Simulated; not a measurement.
**Run report: EuPtSi$_{2}$, single-point calculation (part 1 of 2)**

The run: single-point calculation of EuPtSi$_{2}$ (8 atoms in the cell). Method and program: DFT PBEsol, scalar-relativistic, plane waves, PAW, spin-polarised.

The structure derives from a Materials Project entry. Figures and captions count atoms from 1; the log counts them from 0 in places.

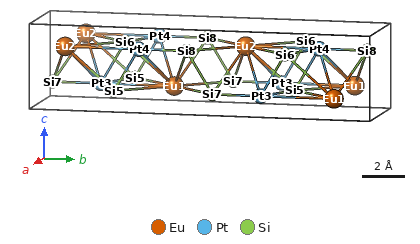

Figure 1. The structure (ball-and-stick view of the cell 2 times as large as that of the calculation, set on its symmetry axes, seen slightly off an axis; atoms are numbered from 1 in the order of the input). An atom can appear more than once, as a periodic image.

Input:
```yaml
crystal:
  lattice:
    - [2.17149161, -8.52708259, 0.0]
    - [2.17149161, 8.52708259, 0.0]
    - [0.0, 0.0, 4.19219402]
  atoms:
    - { symbol: Eu, position: [0.10495982, 0.89504018, 0.25], spin: 7.0 }
    - { symbol: Eu, position: [0.89504018, 0.10495982, 0.75], spin: 7.0 }
    - { symbol: Pt, position: [0.32070306, 0.67929694, 0.25] }
    - { symbol: Pt, position: [0.67929694, 0.32070306, 0.75] }
    - { symbol: Si, position: [0.75116853, 0.24883147, 0.25] }
    - { symbol: Si, position: [0.24883147, 0.75116853, 0.75] }
    - { symbol: Si, position: [0.46217579, 0.53782421, 0.25] }
    - { symbol: Si, position: [0.53782421, 0.46217579, 0.75] }
basis:
  ecutwfc: 420
kpoints:
  mp_grid: { grid: [4, 4, 4] }
hamiltonian:
  xc: pbesol
scf:
  occupations: { method: gaussian, width: 0.1 }
  lower_state_search: "off"
output:
  forces: true
  stress: true
  eigenvalues: true
  populations: true
  hubbard: { sites: [{ species: Eu, l: f }] }
magnetization:
  spin_polarized: true
```

Hardware: 8 threads of Arm Neoverse V2, 24 GiB of memory available, shared host.

Command:
```bash
dft run input.yaml --threads 8 --pin off --max-ram 14336MiB --backend cpu --events-out ev --progress --plain --runs-dir out
```

Log:
```
basis.fft_grid_basis auto: the FFT boxes are laid along the combinations [[1, 1, 0], [0, 1, 0], [0, 0, 1]] of the cell's own vectors, 4.343, 8.799 and 4.192 Å long. The dense box has 30×60×30 points. Along the cell's own vectors, as sized, it would have 60×60×30, 2.00 times as many. Of the 8 symmetry operations that the crystal satisfies within crystal.symmetry.tolerance (time reversal apart; of a slab, those that keep its plane) the dense box along the cell's own vectors carries 8, and the one as laid loses 4 of those. basis.fft_grid_basis: typed keeps the cell's own vectors: state it where this run's energies or levels are differenced outside the engine with another run's, or held beside a run that keeps those vectors.
Eu: projections on atomic orbitals take those of the free atom [Kr 4d10] 4f7 5s2 5p6 5d0 6s2, of charge +0.00 (hamiltonian.pseudopotentials.projection_atoms); the dataset's partial waves leave at most 1.0e-3 of an orbital's norm unspanned inside its sphere
Engine: dft, aarch64-unknown-linux-gnu
Pseudopotentials: kind: paw
Pseudopotential: Eu, paw, valence charge 17, recommended cutoff 420 eV (normal), Eu.paw
Pseudopotential: Pt, paw, valence charge 18, recommended cutoff 420 eV (normal), Pt.paw
Pseudopotential: Si, paw, valence charge 4, recommended cutoff 420 eV (normal), Si.paw
Functional definition: PBEsol
  exchange = pbesol_x
  correlation = pbesol_c
Crystal: 8 atoms, lattice volume = 155.249 Å³
Basis set: ecut = 420 eV, 3013 PW (Γ), FFT grids on a1+a2, a2, a3, exchange–correlation on 60×120×60 points (8 copies of the dense FFT grid, shifted against one another)
Bands: 60, of which v1, the nominal top of the filled ones, is band 43 counted from 1 (42 counted from 0)
Symmetry: 8 space group operations
Space group: Cmcm (ITA 63), of the structure as read, at distance tolerance 5.4e-5 Å
Magnetic group: BNS 63.457 (UNI 555), of the structure as read, at distance tolerance 5.4e-5 Å
k-points: 21 of 64
Non-local potential: Eu, projectors of the file, l = 0: 3, l = 1: 2, l = 2: 2, l = 3: 3
Non-local potential: Pt, projectors of the file, l = 0: 3, l = 1: 2, l = 2: 2, l = 3: 1
Non-local potential: Si, projectors of the file, l = 0: 2, l = 1: 2, l = 2: 2
PAW form: soft (Blöchl's): semilocal exchange-correlation on the pseudo side does not see the compensation charge
PAW frozen core: Eu, regenerated for the run's functional, and the local potential with it (the file was generated under x = pbe(κ = 0.804, μ = 0.2195149727645171), c = pbe(β = 0.06672455060314922))
PAW frozen core: Pt, regenerated for the run's functional, and the local potential with it (the file was generated under x = pbe(κ = 0.804, μ = 0.2195149727645171), c = pbe(β = 0.06672455060314922))
PAW frozen core: Si, regenerated for the run's functional, and the local potential with it (the file was generated under x = pbe(κ = 0.804, μ = 0.2195149727645171), c = pbe(β = 0.06672455060314922))
PAW one-centre angular grid: Eu, 590 points (default); XC on 64 Gauss nodes
PAW one-centre angular grid: Pt, 590 points (default); XC on 64 Gauss nodes
PAW one-centre angular grid: Si, 110 points (default); XC on 64 Gauss nodes
Initial density: superposition of atomic densities (chi_scale 0.1, normalization cell)
Starting moments: Σ|m| = 14 μB on 2 of 8 sites
Initial wavefunctions: pseudopotential atomic-orbital guess
Functional: x = pbesol(κ = 0.804, μ = 0.12345679012345678), c = pbesol(β = 0.046)
SCF iter   1: F=—  HF=-44588.464272 eV  |F-HF|=—  |Δ(HF+E_count)|=         —  Δρ=2.30e-1 (↑2.30e-1 ↓1.77e-1)  dr2=2.37e1  dr2_m=5.65e1  M=15.114 μB ∫|m|=15.198 μB  β_m=1.00  ethr=3.10e-3  ⟨swp⟩=6.7  Hψ=10110  notcnv=0  defer=2
preconditioner: auto → Kerker (q_TF=auto, 2.472 Å⁻¹)  [metal: Δε(μ)=0.008 eV  Ē_g=8.613 eV  σ=0.100 eV  W_gap=0.04  n_scr=44 (ndim 8)  ℏωp=24.2 eV  f_vac=0.000  D(μ)=5.57/eV (n_scr^D=44)]
spin=Collinear: Kerker preconditioning applied to the charge; magnetization (m = ρ↑ − ρ↓) channel mixes plain (no charge-response kernel on spin).
SCF iter   2: F=—  HF=-44573.310038 eV  |F-HF|=—  |Δ(HF+E_count)|=    1.52e1  Δρ=3.95e-2 (↑3.95e-2 ↓2.46e-2)  dr2=5.25e0  dr2_m=2.24e-1  M=12.782 μB ∫|m|=13.176 μB  β_m=0.30  ethr=3.10e-3  ⟨swp⟩=3.9  Hψ=6188  notcnv=0  defer=202
SCF iter   3: F=—  HF=-44581.715087 eV  |F-HF|=—  |Δ(HF+E_count)|=    8.41e0  Δρ=5.92e-2 (↑5.92e-2 ↓1.47e-2)  dr2=5.14e0  dr2_m=1.53e0  M=14.385 μB ∫|m|=14.530 μB  β_m=1.00  ethr=3.10e-3  ⟨swp⟩=3.2  Hψ=5472  notcnv=0  defer=198
SCF iter   4: F=—  HF=-44585.743833 eV  |F-HF|=—  |Δ(HF+E_count)|=    4.03e0  Δρ=2.53e-2 (↑2.53e-2 ↓8.49e-3)  dr2=1.41e0  dr2_m=1.63e-1  M=14.034 μB ∫|m|=14.167 μB  β_m=1.00  ethr=3.10e-3  ⟨swp⟩=3.8  Hψ=5794  notcnv=0  defer=203
SCF iter   5: F=—  HF=-44589.301468 eV  |F-HF|=—  |Δ(HF+E_count)|=    3.56e0  Δρ=1.31e-1 (↑1.31e-1 ↓1.04e-2)  dr2=2.80e1  dr2_m=6.22e0  M=11.347 μB ∫|m|=11.633 μB  β_m=0.30  ethr=1.64e-3  ⟨swp⟩=4.5  Hψ=6510  notcnv=0  defer=225
SCF iter   6: F=—  HF=-44588.957825 eV  |F-HF|=—  |Δ(HF+E_count)|=   3.44e-1  Δρ=3.40e-2 (↑3.40e-2 ↓1.08e-2)  dr2=8.52e-1  dr2_m=7.02e-1  M=13.897 μB ∫|m|=14.031 μB  β_m=1.00  ethr=1.64e-3  ⟨swp⟩=4.0  Hψ=6361  notcnv=0  defer=203
SCF iter   7: F=—  HF=-44589.214561 eV  |F-HF|=—  |Δ(HF+E_count)|=   2.57e-1  Δρ=1.15e-2 (↑1.15e-2 ↓2.23e-3)  dr2=1.90e-1  dr2_m=5.76e-2  M=13.319 μB ∫|m|=13.521 μB  β_m=0.30  ethr=9.91e-4  ⟨swp⟩=3.3  Hψ=4152  notcnv=0  defer=207
SCF iter   8: F=—  HF=-44589.633188 eV  |F-HF|=—  |Δ(HF+E_count)|=   4.19e-1  Δρ=6.68e-3 (↑6.68e-3 ↓1.52e-3)  dr2=8.49e-2  dr2_m=1.63e-2  M=13.380 μB ∫|m|=13.575 μB  β_m=1.00  ethr=2.21e-4  ⟨swp⟩=1.8  Hψ=3423  notcnv=0  defer=214
SCF iter   9: F=—  HF=-44589.885555 eV  |F-HF|=—  |Δ(HF+E_count)|=   2.52e-1  Δρ=5.94e-3 (↑5.94e-3 ↓3.09e-3)  dr2=1.32e-1  dr2_m=3.14e-3  M=13.330 μB ∫|m|=13.535 μB  β_m=0.30  ethr=9.87e-5  ⟨swp⟩=2.4  Hψ=3537  notcnv=0  defer=213
SCF iter  10: F=—  HF=-44589.959147 eV  |F-HF|=—  |Δ(HF+E_count)|=   7.36e-2  Δρ=3.54e-3 (↑3.54e-3 ↓2.84e-3)  dr2=9.10e-4  dr2_m=1.44e-2  M=13.507 μB ∫|m|=13.690 μB  β_m=1.00  ethr=9.87e-5  ⟨swp⟩=2.0  Hψ=2697  notcnv=0  defer=213
SCF iter  11: F=—  HF=-44589.980327 eV  |F-HF|=—  |Δ(HF+E_count)|=   2.12e-2  Δρ=6.50e-4 (↑6.50e-4 ↓1.69e-4)  dr2=7.93e-4  dr2_m=1.23e-4  M=13.517 μB ∫|m|=13.698 μB  β_m=1.00  ethr=1.06e-6  ⟨swp⟩=2.1  Hψ=3863  notcnv=0  defer=213
SCF iter  12: F=—  HF=-44590.013273 eV  |F-HF|=—  |Δ(HF+E_count)|=   3.29e-2  Δρ=4.98e-3 (↑4.98e-3 ↓3.82e-4)  dr2=3.90e-2  dr2_m=9.14e-3  M=13.417 μB ∫|m|=13.608 μB  β_m=0.30  ethr=9.22e-7  ⟨swp⟩=2.3  Hψ=4232  notcnv=0  defer=214
SCF iter  13: F=—  HF=-44590.026951 eV  |F-HF|=—  |Δ(HF+E_count)|=   1.37e-2  Δρ=4.11e-4 (↑3.60e-4 ↓4.11e-4)  dr2=8.96e-4  dr2_m=1.71e-5  M=13.492 μB ∫|m|=13.675 μB  β_m=1.00  ethr=9.22e-7  ⟨swp⟩=2.0  Hψ=4010  notcnv=0  defer=213
SCF iter  14: F=—  HF=-44590.035214 eV  |F-HF|=—  |Δ(HF+E_count)|=   8.26e-3  Δρ=5.77e-4 (↑5.77e-4 ↓2.89e-4)  dr2=1.41e-4  dr2_m=2.64e-4  M=13.512 μB ∫|m|=13.692 μB  β_m=1.00  ethr=9.22e-7  ⟨swp⟩=2.0  Hψ=3058  notcnv=0  defer=213
SCF iter  15: F=—  HF=-44590.039096 eV  |F-HF|=—  |Δ(HF+E_count)|=   3.88e-3  Δρ=6.00e-4 (↑6.00e-4 ↓8.16e-5)  dr2=6.95e-4  dr2_m=1.09e-4  M=13.520 μB ∫|m|=13.700 μB  β_m=0.30  ethr=1.64e-7  ⟨swp⟩=2.0  Hψ=3395  notcnv=0  defer=213
Mixer restart at iter 15: flushing history
spin-set hold released at iteration 15 (site moments' squared step at or under half its running peak, from the soft ceiling on): the magnetisation degrees of freedom join the quasi-Newton model from the next iteration; the mixer history was flushed
SCF iter  16: F=—  HF=-44590.041671 eV  |F-HF|=—  |Δ(HF+E_count)|=   2.58e-3  Δρ=1.13e-3 (↑1.13e-3 ↓1.18e-4)  dr2=1.78e-3  dr2_m=5.24e-4  M=13.490 μB ∫|m|=13.672 μB  β_m=0.36  ethr=1.64e-7  ⟨swp⟩=2.0  Hψ=3938  notcnv=0  defer=214
SCF iter  17: F=—  HF=-44590.043782 eV  |F-HF|=—  |Δ(HF+E_count)|=   2.11e-3  Δρ=2.88e-3 (↑2.88e-3 ↓2.50e-4)  dr2=1.41e-2  dr2_m=2.82e-3  M=13.561 μB ∫|m|=13.736 μB  β_m=0.11  ethr=1.64e-7  ⟨swp⟩=2.1  Hψ=4196  notcnv=0  defer=213  recentre
SCF iter  18: F=—  HF=-44590.042916 eV  |F-HF|=—  |Δ(HF+E_count)|=   8.66e-4  Δρ=4.17e-4 (↑4.17e-4 ↓8.54e-5)  dr2=1.82e-4  dr2_m=8.71e-5  M=13.503 μB ∫|m|=13.684 μB  β_m=0.62  ethr=1.64e-7  ⟨swp⟩=2.0  Hψ=4160  notcnv=0  defer=214
SCF iter  19: F=—  HF=-44590.044096 eV  |F-HF|=—  |Δ(HF+E_count)|=   1.18e-3  Δρ=2.96e-4 (↑2.96e-4 ↓3.61e-5)  dr2=1.14e-4  dr2_m=3.75e-5  M=13.505 μB ∫|m|=13.685 μB  β_m=0.81  ethr=1.64e-7  ⟨swp⟩=2.2  Hψ=3499  notcnv=0  defer=214
SCF iter  20: F=—  HF=-44590.044090 eV  |F-HF|=—  |Δ(HF+E_count)|=   6.86e-6  Δρ=1.25e-4 (↑1.25e-4 ↓9.89e-6)  dr2=2.51e-5  dr2_m=5.65e-6  M=13.507 μB ∫|m|=13.687 μB  β_m=0.87  ethr=1.33e-7  ⟨swp⟩=1.0  Hψ=2306  notcnv=0  defer=214
SCF iter  21: F=—  HF=-44590.044095 eV  |F-HF|=—  |Δ(HF+E_count)|=   5.36e-6  Δρ=4.84e-6 (↑4.84e-6 ↓9.49e-7)  dr2=4.12e-8  dr2_m=7.95e-9  M=13.509 μB ∫|m|=13.689 μB  β_m=0.71  ethr=2.92e-8  ⟨swp⟩=1.0  Hψ=2440  notcnv=0  defer=214
iter 22 met the thresholds in force, and the SCF goes on: an eigenvalue changes by 0.85 meV, over its tolerance of 0.50 meV (output.eigenvalues, Limitations)
SCF iter  22: F=-44590.044095 eV  HF=-44590.044095 eV  |F-HF|=3.98e-8  |Δ(HF+E_count)|=   5.76e-9  Δρ=5.35e-6 (↑5.35e-6 ↓9.16e-7)  dr2=4.57e-8  dr2_m=9.28e-9  M=13.509 μB ∫|m|=13.689 μB  β_m=0.85  ethr=4.79e-11  ⟨swp⟩=12.4  Hψ=12282  notcnv=0
iter 23 met the thresholds in force, and the SCF goes on: an eigenvalue changes by 0.71 meV, over its tolerance of 0.50 meV (output.eigenvalues, Limitations)
SCF iter  23: F=-44590.044095 eV  HF=-44590.044095 eV  |F-HF|=2.86e-8  |Δ(HF+E_count)|=  1.46e-10  Δρ=4.13e-6 (↑4.13e-6 ↓4.43e-7)  dr2=2.79e-8  dr2_m=5.96e-9  M=13.509 μB ∫|m|=13.689 μB  β_m=1.00  ethr=4.79e-11  ⟨swp⟩=1.7  Hψ=5881  notcnv=0
Mixer restart at iter 23: flushing history
SCF iter  24: F=-44590.044085 eV  HF=-44590.044095 eV  |F-HF|=1.03e-5  |Δ(HF+E_count)|=   5.08e-7  Δρ=7.36e-5 (↑7.36e-5 ↓6.51e-6)  dr2=9.69e-6  dr2_m=1.88e-6  M=13.508 μB ∫|m|=13.688 μB  β_m=1.00  ethr=3.25e-11  ⟨swp⟩=2.7  Hψ=4155  notcnv=0  κ⁻¹=1.0e0(r=1)
SCF iter  25: F=-44590.044095 eV  HF=-44590.044095 eV  |F-HF|=2.31e-8  |Δ(HF+E_count)|=   5.07e-7  Δρ=1.06e-6 (↑1.06e-6 ↓5.70e-7)  dr2=2.40e-8  dr2_m=3.11e-10  M=13.509 μB ∫|m|=13.689 μB  ethr=3.25e-11  ⟨swp⟩=3.3  Hψ=9375  notcnv=0
SCF 1 converged in 25 iterations: F = -44590.044095 eV  dr2 = 2.40e-8
  greatest PAW one-centre occupation: 1.000 electrons in one spin orbital (limit 2), on the Pt atom at site 3 (counted from 0), in its partial waves of l = 0
```

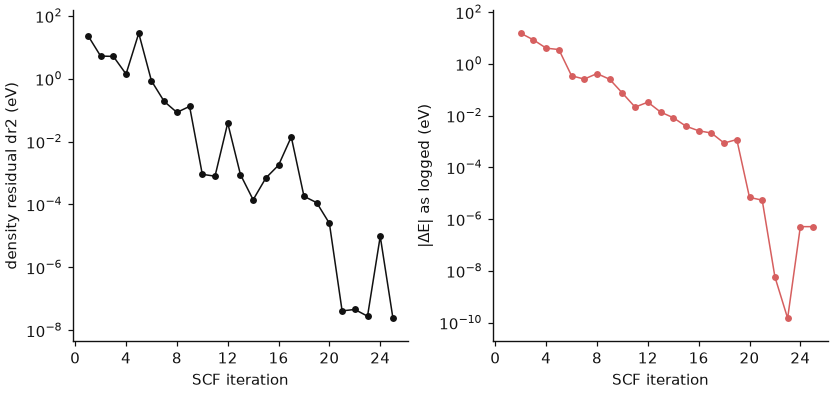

Figure 2. Convergence of the self-consistent field: density residual dr2 and size of the energy change against the SCF iteration. The residual falls unevenly and jumps up by a factor of two or more 6 times on the way down.

Run time: the PBEsol single point behind this (8 atoms in its input) needed 12 s (wall time) on 8 threads of Arm Neoverse V2. The machine was shared, and the program was a development build.
